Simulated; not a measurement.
# Direct or indirect: SnSe2 sheet (P-3m1)

```xyz
3
Lattice="3.8694 0.0000 0.0000 -1.9347 3.3510 0.0000 0.0000 0.0000 18.1900" Properties=species:S:1:pos:R:3 pbc="T T T"
Sn    0.0000    2.2340    9.0950
Se    0.0000    0.0000   10.6911
Se    1.9347    1.1170    7.4989
```

Method: PBE, independent particles, without spin-orbit coupling, line width 0.1 eV (Gaussian). The band structure gives a fundamental gap of 0.78 eV. The spectrum of vertical transitions near the edge:

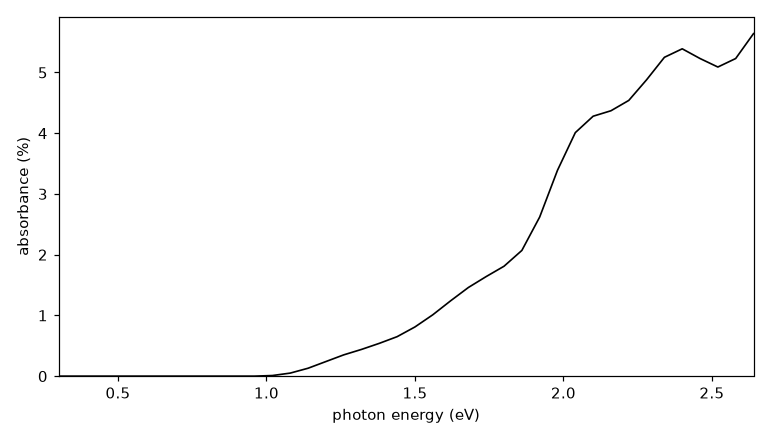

Problem. Is the gap direct or indirect, and about where do vertical transitions set in?

Solution. Indirect, by the band path, whose least direct gap is 1.10 eV. The curves fit this: they stay near zero above 0.78 eV and rise only from about 1.1 eV, though a forbidden direct transition would look alike. Lines are broadened by 0.1 eV, which spreads the edge, and phonons, which would give weak absorption from the fundamental gap up, are left out.

Cells made by substitution are models, which may or may not match a known phase.

What the underlying runs cost (PBE, SnSe2, 3 atoms, cutoff 420 eV), all on 4 threads of AMD EPYC 7R43 (Zen 3), shared host:

| run | k-mesh | dense mesh | wall time |
| --- | --- | --- | --- |
| cell relaxation | 9×9×1 | – | 21 s |
| SCF and bands | 8×8×1 | – | 3.6 s |
| SCF and optical response | 8×8×1 | 15×15×1 | 36 s |

[Logs are printed without paths, hosts, clocks, repeated set-up lines and the standing remarks that a program may print on its own settings, such as how far it seeks lower states.]
